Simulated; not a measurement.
# V_Al (−3) in a 54-atom cell of AlN (F-43m)

One charge state (−3) of a vacancy in AlN (F-43m), run in a cell of 54 host atoms with 1 Al taken out.

Calculated with an electronic-structure code; plane-wave PAW DFT, r2SCAN; relaxation and single points of a defect supercell at fixed charge in a uniform background.

### 1. Starting point

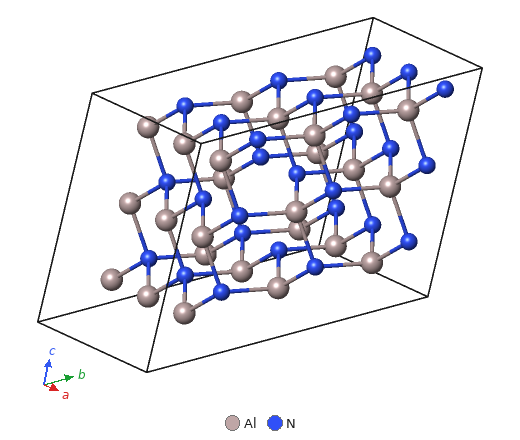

Start, viewed slightly off an axis; aluminium light grey, nitrogen blue.

The cell holds 53 atoms: 26 Al and 27 N. Cell: a = 9.408 Å, b = 9.408 Å, c = 9.408 Å, α = 60.0°, β = 60.0°, γ = 60.0°. It derives from AlN (space group F-43m). Nearest the centre at fractional (0.333, 0.667, 0.667): N18 at 1.92 Å, N35 at 1.92 Å, N34 at 1.92 Å, N30 at 1.92 Å, Al23 at 3.14 Å, Al31 at 3.14 Å, Al5 at 3.14 Å, Al13 at 3.14 Å. The cell carries charge −3.

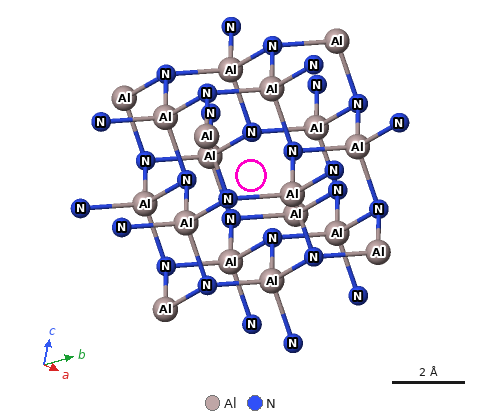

The atoms within 5 Å of the centre. A ring marks the centre wherever it is empty.

Coordinates:

```xyz
53
Lattice="0.0000 6.6525 6.6525 6.6525 0.0000 6.6525 6.6525 6.6525 0.0000" Properties=species:S:1:pos:R:3 pbc="T T T"
Al    0.0000    0.0000    0.0000
N     1.1088    1.1088    1.1088
Al    2.2175    2.2175    0.0000
N     3.3263    3.3263    1.1088
Al    4.4350    4.4350    0.0000
N     5.5438    5.5438    1.1088
Al    2.2175    0.0000    2.2175
N     3.3263    1.1088    3.3263
Al    4.4350    2.2175    2.2175
N     5.5438    3.3263    3.3263
Al    6.6525    4.4350    2.2175
N     7.7613    5.5438    3.3263
Al    4.4350    0.0000    4.4350
N     5.5438    1.1088    5.5438
Al    6.6525    2.2175    4.4350
N     7.7613    3.3263    5.5438
Al    8.8700    4.4350    4.4350
N     9.9788    5.5438    5.5438
Al    0.0000    2.2175    2.2175
N     1.1088    3.3263    3.3263
Al    2.2175    4.4350    2.2175
N     3.3263    5.5438    3.3263
Al    4.4350    6.6525    2.2175
N     5.5438    7.7613    3.3263
Al    2.2175    2.2175    4.4350
N     3.3263    3.3263    5.5438
Al    4.4350    4.4350    4.4350
N     5.5438    5.5438    5.5438
Al    6.6525    6.6525    4.4350
N     7.7613    7.7613    5.5438
Al    4.4350    2.2175    6.6525
N     5.5438    3.3263    7.7613
Al    6.6525    4.4350    6.6525
N     7.7613    5.5438    7.7613
N     9.9788    7.7613    7.7613
Al    0.0000    4.4350    4.4350
N     1.1088    5.5438    5.5438
Al    2.2175    6.6525    4.4350
N     3.3263    7.7613    5.5438
Al    4.4350    8.8700    4.4350
N     5.5438    9.9788    5.5438
Al    2.2175    4.4350    6.6525
N     3.3263    5.5438    7.7613
Al    4.4350    6.6525    6.6525
N     5.5438    7.7613    7.7613
Al    6.6525    8.8700    6.6525
N     7.7613    9.9788    7.7613
Al    4.4350    4.4350    8.8700
N     5.5438    5.5438    9.9788
Al    6.6525    6.6525    8.8700
N     7.7613    7.7613    9.9788
Al    8.8700    8.8700    8.8700
N     9.9788    9.9788    9.9788
```

The host's dielectric constants go in as inputs: 4.64 for the electrons alone, 8.51 with the ions, computed on the host (DFPT, PBEsol, on the r2SCAN cell), and a cell off the functional's own equilibrium shifts the ionic part.

The relaxed host is scaled by +1.5 % along all axes; the dielectric constants are those of the unstrained host.

The cell's shortest repeat is 9.4 Å.

### 2. Geometry, r2SCAN

Random displacements of about 0.05 Å break the site symmetry at the start, so that the relaxation can reach a distorted minimum if there is one. Forces are taken at one point at (¼, ¼, ¼). The cell holds 3 electrons more than the neutral one, with a uniform background that keeps it neutral on the whole.

qm3.relax/input.yaml reads:

```yaml
crystal:
  lattice:
    - [0.0, 2.2175009, 2.2175009]
    - [2.2175009, 0.0, 2.2175009]
    - [2.2175009, 2.2175009, 0.0]
  atoms:
    - { symbol: Al, position: [0.0, 0.0, 0.0] }
    - { symbol: "N", position: [0.25, 0.25, 0.25] }
  supercell: [3, 3, 3]
  defects: [{ vacancy: 34 }]
total_charge: -3
basis:
  ecutwfc: 500
  xc_grid: 2
hamiltonian:
  xc: r2scan
  pseudopotentials: { kind: paw, paw: { folder: soft_1 } }
kpoints:
  mp_grid: { grid: [1, 1, 1], shift: [0.25, 0.25, 0.25] }
scf:
  occupations: { method: fixed }
  max_iter: 80
output:
  forces: true
  charged_corrections: { epsilon: 4.64, static_epsilon: 8.51 }
relax:
  f_tol: 0.02
  max_steps: 80
  random_displacement: { amplitude: 0.05, seed: 6149 }
checkpoint:
  write: "../qm3.relax.run"
  compress: false
  write_wavefunctions: true
  write_every: 100000
```

Run with:

```sh
dft run input.yaml --threads 8 --pin off --max-ram 15073MiB --backend cpu --events-out ev --progress --plain --runs-dir out
```

Numbers of over 12 decimals in the logs are rounded to 6 here.

The log of the run:

```text
[... repeated set-up lines and file paths are left out, and long positions are rounded to six places ...]
Engine: dft, x86_64-unknown-linux-gnu
Pseudopotentials: kind: paw
Pseudopotential: Al, paw, valence charge 3, recommended cutoff 500 eV (meta_gga), soft_1/Al.paw
Pseudopotential: N, paw, valence charge 5, recommended cutoff 500 eV (meta_gga), soft_1/N.paw
Functional definition: r2SCAN
  parameter k0 = 0.174
  parameter k1 = 0.065
  parameter a1 = 4.9479
  exchange = r2scan_x(k0 = k0, k1 = k1, a1 = a1)
  correlation = r2scan_c
Crystal: 53 atoms, lattice volume = 588.824 Å³
Basis set: ecut = 500 eV, 15065 PW (Γ), exchange–correlation on 144×144×144 points (8 copies of the dense FFT grid, shifted against one another)
Bands: 161, of which v1, the nominal top of the filled ones, is band 108 counted from 1 (107 counted from 0)
Symmetry: 1 space group operations
k-points: 1
Non-local potential: Al, projectors of the file, l = 0: 2, l = 1: 2, l = 2: 1
Non-local potential: N, projectors of the file, l = 0: 2, l = 1: 2, l = 2: 1
PAW form: soft (Blöchl's): semilocal exchange-correlation on the pseudo side does not see the compensation charge
PAW frozen core: Al, regenerated for the run's functional (the file was generated under x = pbe(κ = 0.804, μ = 0.219515), c = pbe(β = 0.066725))
PAW frozen core: N, regenerated for the run's functional (the file was generated under x = pbe(κ = 0.804, μ = 0.219515), c = pbe(β = 0.066725))
PAW one-centre angular grid: Al, 302 points (default); XC on 160 Gauss nodes
PAW one-centre angular grid: N, 302 points (default); XC on 160 Gauss nodes
Initial density: superposition of atomic densities (chi_scale 0.1, normalization cell, long waves kept (reshape's long-wave potential 0.13 eV rms))
Initial wavefunctions: pseudopotential atomic-orbital guess
Functional: x = r2scan, c = r2scan; τ floored in thin density (d = 2e-4 eV/Å³)
SCF iter   1: F=—  HF=-24508.372187 eV  |F-HF|=—  |Δ(HF+E_count)|=         —  Δρ=1.14e-1  dr2=1.00e2  dr2_τ=1.21e1  ethr=3.10e-3  ⟨swp⟩=5.0  Hψ=530  notcnv=0  defer=49
preconditioner: auto → Resta (q_TF=auto, 2.308 Å⁻¹)  ε∞=3.4  [insulator: Δε(μ)=3.474 eV  Ē_g=14.572 eV  n_scr=112 (ndim 8)  ℏωp=22.5 eV  f_vac=0.000  ε∞_Penn≈3.4]
SCF iter   2: F=—  HF=-24486.889863 eV  |F-HF|=—  |Δ(HF+E_count)|=    2.15e1  Δρ=4.53e-2  dr2=8.10e0  dr2_τ=2.23e0  ethr=3.10e-3  ⟨swp⟩=4.0  Hψ=332  notcnv=0  defer=49
SCF iter   3: F=—  HF=-24489.090250 eV  |F-HF|=—  |Δ(HF+E_count)|=    2.20e0  Δρ=2.26e-2  dr2=2.15e0  dr2_τ=1.23e-1  ethr=3.10e-3  ⟨swp⟩=3.0  Hψ=232  notcnv=0  defer=50
SCF iter   4: F=—  HF=-24489.372679 eV  |F-HF|=—  |Δ(HF+E_count)|=   2.82e-1  Δρ=7.74e-3  dr2=4.18e-1  dr2_τ=6.07e-2  ethr=9.95e-4  ⟨swp⟩=2.0  Hψ=201  notcnv=0  defer=49
SCF iter   5: F=—  HF=-24489.294761 eV  |F-HF|=—  |Δ(HF+E_count)|=   7.79e-2  Δρ=1.44e-3  dr2=8.06e-3  dr2_τ=7.42e-4  ethr=1.94e-4  ⟨swp⟩=2.0  Hψ=256  notcnv=0  defer=51
SCF iter   6: F=—  HF=-24489.297031 eV  |F-HF|=—  |Δ(HF+E_count)|=   2.27e-3  Δρ=3.94e-4  dr2=1.11e-3  dr2_τ=7.27e-5  ethr=3.73e-6  ⟨swp⟩=2.0  Hψ=200  notcnv=0  defer=51
SCF iter   7: F=—  HF=-24489.297055 eV  |F-HF|=—  |Δ(HF+E_count)|=   2.49e-5  Δρ=1.56e-4  dr2=1.46e-4  dr2_τ=2.05e-5  ethr=5.13e-7  ⟨swp⟩=2.0  Hψ=213  notcnv=0  defer=51
SCF iter   8: F=-24489.297036 eV  HF=-24489.297037 eV  |F-HF|=1.34e-6  |Δ(HF+E_count)|=   1.85e-5  Δρ=3.24e-5  dr2=5.24e-6  dr2_τ=6.57e-7  ethr=4.63e-9  ⟨swp⟩=3.0  Hψ=504  notcnv=0
SCF 1 converged in 8 iterations: F = -24489.297036 eV  dr2 = 5.24e-6
  greatest PAW one-centre occupation: 0.799 electrons in one spin orbital (limit 2), on the N atom at site 33 (counted from 0), in its partial waves of l = 0
relax step   1: F+E_penalty+E_count = -24489.29703558 eV  Δ(F+E_penalty+E_count) = +0.000e0 eV  max|allowed force component| = 2.622e0 eV/Å  Δτ_max = 0.0000 Å  (8 SCF iters, dr2 threshold 1.00e-5 eV, accepted)
[... the SCF cycles and remarks between the steps are left out from here to the last step ...]
relax step   2: F+E_penalty+E_count = -24492.20973050 eV  Δ(F+E_penalty+E_count) = -2.913e0 eV  max|allowed force component| = 1.475e0 eV/Å  Δτ_max = 0.1820 Å  (6 SCF iters, dr2 threshold 1.00e-4 eV, accepted)
relax step   3: F+E_penalty+E_count = -24492.95195954 eV  Δ(F+E_penalty+E_count) = -7.422e-1 eV  max|allowed force component| = 2.395e-1 eV/Å  Δτ_max = 0.0912 Å  (6 SCF iters, dr2 threshold 1.00e-4 eV, accepted)
relax step   4: F+E_penalty+E_count = -24492.92163291 eV  Δ(F+E_penalty+E_count) = +3.033e-2 eV  max|allowed force component| = 3.078e-1 eV/Å  Δτ_max = 0.0174 Å  (5 SCF iters, dr2 threshold 3.59e-6 eV, rejected (line search))
relax step   5: F+E_penalty+E_count = -24492.97563882 eV  Δ(F+E_penalty+E_count) = -2.368e-2 eV  max|allowed force component| = 4.863e-2 eV/Å  Δτ_max = 0.0085 Å  (7 SCF iters, accepted)
relax step   6: F+E_penalty+E_count = -24492.97655357 eV  Δ(F+E_penalty+E_count) = -9.148e-4 eV  max|allowed force component| = 2.804e-2 eV/Å  Δτ_max = 0.0098 Å  (6 SCF iters, accepted)
SCF iter   1: F=—  HF=-24492.977292 eV  |F-HF|=—  |Δ(HF+E_count)|=         —  Δρ=1.69e-4  dr2=1.86e-4  dr2_τ=7.77e-4  ethr=9.80e-7  ⟨swp⟩=4.0  Hψ=320  notcnv=0  defer=51
SCF iter   2: F=—  HF=-24492.977252 eV  |F-HF|=—  |Δ(HF+E_count)|=   4.03e-5  Δρ=9.23e-5  dr2=5.56e-5  dr2_τ=1.39e-6  ethr=8.60e-8  ⟨swp⟩=3.0  Hψ=272  notcnv=0  defer=49
SCF iter   3: F=—  HF=-24492.977008 eV  |F-HF|=—  |Δ(HF+E_count)|=   2.45e-4  Δρ=3.36e-5  dr2=5.67e-6  dr2_τ=1.28e-6  ethr=2.57e-8  ⟨swp⟩=2.0  Hψ=199  notcnv=0  defer=49
SCF iter   4: F=—  HF=-24492.977007 eV  |F-HF|=—  |Δ(HF+E_count)|=   5.89e-7  Δρ=8.59e-6  dr2=3.40e-7  dr2_τ=1.47e-8  ethr=2.63e-9  ⟨swp⟩=2.0  Hψ=213  notcnv=0  defer=49
SCF iter   5: F=-24492.977007 eV  HF=-24492.977007 eV  |F-HF|=2.87e-8  |Δ(HF+E_count)|=   1.37e-7  Δρ=2.71e-6  dr2=5.13e-8  dr2_τ=6.80e-9  ethr=4.63e-11  ⟨swp⟩=4.0  Hψ=480  notcnv=0
SCF 7 converged in 5 iterations: F = -24492.977007 eV  dr2 = 5.13e-8
relax step   7: F+E_penalty+E_count = -24492.97700709 eV  Δ(F+E_penalty+E_count) = -4.535e-4 eV  max|allowed force component| = 7.412e-3 eV/Å  Δτ_max = 0.0028 Å  (5 SCF iters, accepted)
NSCF: frozen V_eff on 1 k-points
the band table was solved once a step of the walk had ended and its energy, with any forces and stress, was formed, with the checks that follow a solve (975 applications of the Hamiltonian). They found nothing against the state; [...]
iter 1 solved again at ethr=2.37e-11 eV; its pass at ethr=3.10e-3 eV (dr2=5.12e-8 eV) is discarded
SCF iter   1: F=—  HF=-24492.977007 eV  |F-HF|=—  |Δ(HF+E_count)|=         —  Δρ=2.71e-6  dr2=5.12e-8  dr2_τ=6.79e-9  ethr=2.37e-11  ⟨swp⟩=1.0  Hψ=450  notcnv=0
SCF iter   2: F=-24492.977007 eV  HF=-24492.977007 eV  |F-HF|=1.80e-9  |Δ(HF+E_count)|=   7.90e-9  Δρ=1.02e-6  dr2=8.26e-9  dr2_τ=9.14e-10  ethr=2.37e-11  ⟨swp⟩=3.0  Hψ=380  notcnv=0
SCF 8 converged in 2 iterations: F = -24492.977007 eV  dr2 = 8.26e-9
NSCF: frozen V_eff on 1 k-points
the band table was solved once a step of the walk had ended and its energy, with any forces and stress, was formed, with the checks that follow a solve (656 applications of the Hamiltonian). They found nothing against the state; [...]
SCF converged after 2 iterations
Free energy (F): -24492.977007 eV
Harris-Foulkes:  -24492.977007 eV  (|F-HF|=1.80e-9)
Internal energy: -24492.977007 eV  (E = F + TS)
E sigma→0 (E₀):  -24492.977007 eV
Fermi energy:    7.621428 eV
--- Per-component energies (eV) ---
  E_band       = 181.513784
  E_kinetic    = 4232.928304
  E_local      = -5993.010802  (includes V_loc(G=0)·N_el)
  E_nonlocal   = 1165.654095
  E_hartree    = 2214.972107
  E_xc         = -2574.820208
  E_vxc        = -3166.976498  (∫ρ·V_xc dr)
  E_paw        = -15856.494646  (= ΣΔE_a)
  E_vpaw       = -657.406870  (= ΣTr[D̂ρ^β])
  E_aug_tail   = 0.000265  (compensation charges beyond the density's cutoff)
  E_vtau       = 170.381038  (kinetic-family band-sum trace: ∫τ·v_τ [+ j·A + Jᵃ·Aᵃ] dr)
  E_ewald      = -7679.845061
  E_core_change = -2.361060  (= ΣΔE_core)
  E_smearing   = -0.000000  (= −TS)
  E_closure    = 0.000000  (closes the sum)
  E_deformation_potential = -48.071017  (in the stress; not in F)
  Σ components = -24492.977007   (vs F -24492.977007, Δ=0.00e0)
--- Forces (eV/Å), atoms counted from 1 ---
  atom   1  Al    -0.00074767    -0.00184831    -0.00042082
  atom   2  N     -0.00154372    -0.00139539    -0.00167775
  [... 2 atoms left out ...]
  atom   5  Al    -0.00084838     0.00283949     0.00084299
  [... 7 atoms left out ...]
  atom  13  Al     0.00036237     0.00096701     0.00329987
  [... 4 atoms left out ...]
  atom  18  N      0.00015473     0.00118434    -0.00039241
  [... 4 atoms left out ...]
  atom  23  Al     0.00042901     0.00096163    -0.00069070
  [... 1 atom left out ...]
  atom  25  Al     0.00264867    -0.00365885     0.00465094
  [... 4 atoms left out ...]
  atom  30  N      0.00264175     0.00018403     0.00026488
  atom  31  Al    -0.00061593    -0.00060310     0.00235416
  [... 2 atoms left out ...]
  atom  34  N      0.00209596     0.00085771     0.00038652
  atom  35  N      0.00268243     0.00120348     0.00101223
  [... 16 atoms left out ...]
  atom  52  Al     0.00218848     0.00016415     0.00076810
  [... 1 atom left out ...]
  max |Σ_I F_I| component: 1.61e-2 eV/Å
--- Charged-cell corrections in eV (Makov–Payne, q = -3.000 e, ε = 8.510) ---
  F (periodic)     = -24492.977007  (uncorrected; the corrections below are reported, never added to it)
  E_corr1          = +2.623892  (monopole, q²α_M/2εL)
  F Makov-Payne    = -24490.353115  (F + E_corr1; no measured alignment; for a localised charge, not one spread in a band: unchecked)
  no potential alignment in this run, which stands beside a crystal: run the host's input off dft write-host-input, and read the two finished runs by dft place-levels (neither reads a slab, a wire or a sheet, whose cell leaves a vacuum)
--- Band table (eV) ---
  k-point 0: bands = ["-9.5740", "-8.8736", "-8.5444", "-8.5158", [... 153 left out ...] "16.8216", "16.8393", "17.3106", "17.7154"]
--- Relaxed structure (7 steps of the walk, 6 accepted, 0 SCFs on fresh bases) ---
  F+E_penalty+E_count = -24492.97700709 eV   max|allowed force component| = 7.412e-3 eV/Å
  atoms:
    - { symbol: Al, position: [0.001080, -0.000856, -0.002144] }
    - { symbol: N, position: [0.083148, 0.084113, 0.082819] }
    [... 2 atoms left out ...]
    - { symbol: Al, position: [0.001410, -0.006558, 0.668572] }
    [... 7 atoms left out ...]
    - { symbol: Al, position: [0.001404, 0.669890, -0.007903] }
    [... 4 atoms left out ...]
    - { symbol: N, position: [0.054832, 0.760173, 0.758823] }
    [... 4 atoms left out ...]
    - { symbol: Al, position: [0.335912, -0.006545, 0.668437] }
    [... 1 atom left out ...]
    - { symbol: Al, position: [0.336045, 0.335241, -0.007900] }
    [... 4 atoms left out ...]
    - { symbol: N, position: [0.426308, 0.388677, 0.758821] }
    - { symbol: Al, position: [0.335894, 0.669755, -0.007873] }
    [... 2 atoms left out ...]
    - { symbol: N, position: [0.426282, 0.760146, 0.387354] }
    - { symbol: N, position: [0.426557, 0.760395, 0.759068] }
    [... 16 atoms left out ...]
    - { symbol: Al, position: [0.659610, 0.669755, 0.668438] }
    [... 1 atom left out ...]
```

It took 44 s on 8 threads of AMD EPYC 7R43, shared host; peak memory 1.3 GiB.

Relaxation path:

| step | energy less that of the first step (eV) | largest force component (eV/Å) |
| --- | --- | --- |
| 1 | 0.0000 | 2.6224 |
| 2 | -2.9127 | 1.4750 |
| 3 | -3.6549 | 0.2395 |
| 4 | -3.6246 | 0.3078 |
| 5 | -3.6786 | 0.0486 |
| 6 | -3.6795 | 0.0280 |
| 7 | -3.6800 | 0.0074 |

Relaxation step 4 was tried and not accepted.

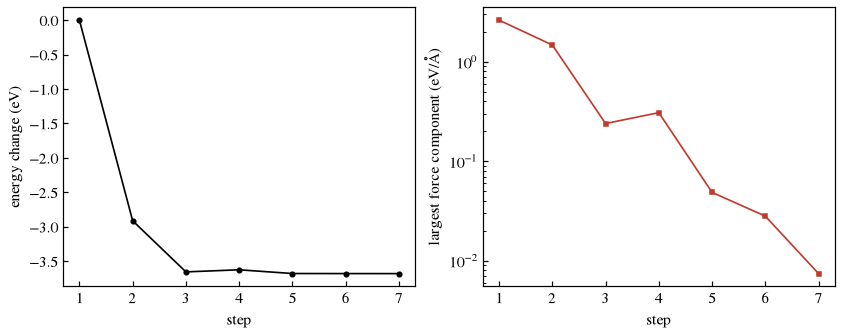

Energy and largest force along the relaxation.

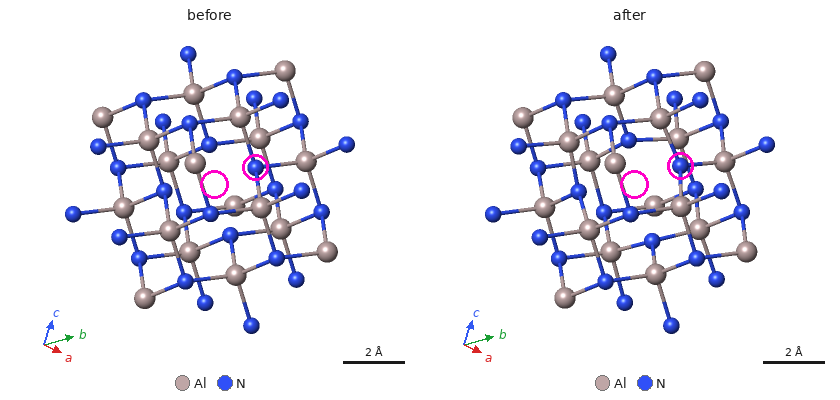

Before and after: the atoms that start within 5 Å of the centre. N35, which moves most, is ringed if it is among them. A ring with no atom in it marks the empty centre.

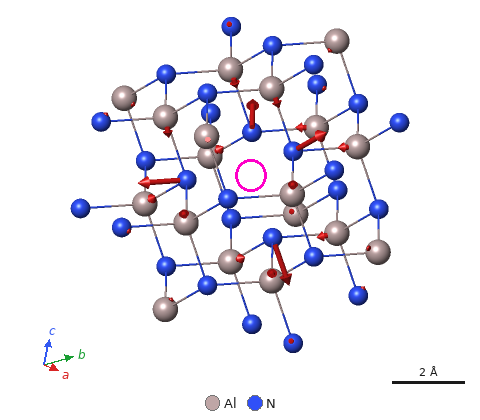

Displacements in the relaxation from the typed sites near the centre, exaggerated, the mean shift taken out; the longest in the cell stands for 0.23 Å. A ring marks the centre wherever it is empty.

The atoms that moved most (Å, from the sites as typed, ahead of the random displacement, the mean shift of all atoms taken out):

| atom | dx | dy | dz | length |
| --- | --- | --- | --- | --- |
| N35 | 0.131 | 0.131 | 0.131 | 0.227 |
| N34 | -0.126 | -0.126 | 0.128 | 0.219 |
| N30 | -0.126 | 0.128 | -0.126 | 0.219 |
| N18 | 0.128 | -0.126 | -0.126 | 0.219 |
| Al13 | -0.030 | -0.038 | 0.027 | 0.056 |
| Al25 | -0.039 | -0.030 | 0.027 | 0.056 |
| Al50 | 0.027 | -0.038 | -0.030 | 0.056 |
| Al21 | -0.038 | 0.027 | -0.030 | 0.056 |

The largest force component ends at 0.0074 eV/Å, within the tolerance of 0.02 eV/Å. The energy fell by 3.68 eV, counted from the randomly displaced start.

Neighbours of the ideal centre at the end:

| atom | distance (Å) |
| --- | --- |
| N30 | 2.135 |
| N18 | 2.139 |
| N34 | 2.146 |
| N35 | 2.146 |
| Al31 | 3.089 |
| Al25 | 3.090 |
| Al13 | 3.093 |
| Al52 | 3.093 |
| Al46 | 3.094 |
| Al23 | 3.095 |
| Al29 | 3.096 |
| Al17 | 3.098 |
| Al5 | 3.099 |
| Al50 | 3.100 |
| Al33 | 3.102 |
| Al21 | 3.102 |

(Part 1 of 2 ends here.)

[Logs are printed without paths, hosts, clocks, repeated set-up lines and the standing remarks that a program may print on its own settings, such as how far it seeks lower states.]

[Hosts, paths, dates, database ids (printed as entryN), source tags and the programs' standing remarks are cut or masked in the printed files.]

[A defect's name tells the site on which it was built; relaxed atoms can leave that site.]

[For some hosts the program warned that the k-mesh of the response run may be too coarse for force constants and the static dielectric constant; such warnings are not shown here.]
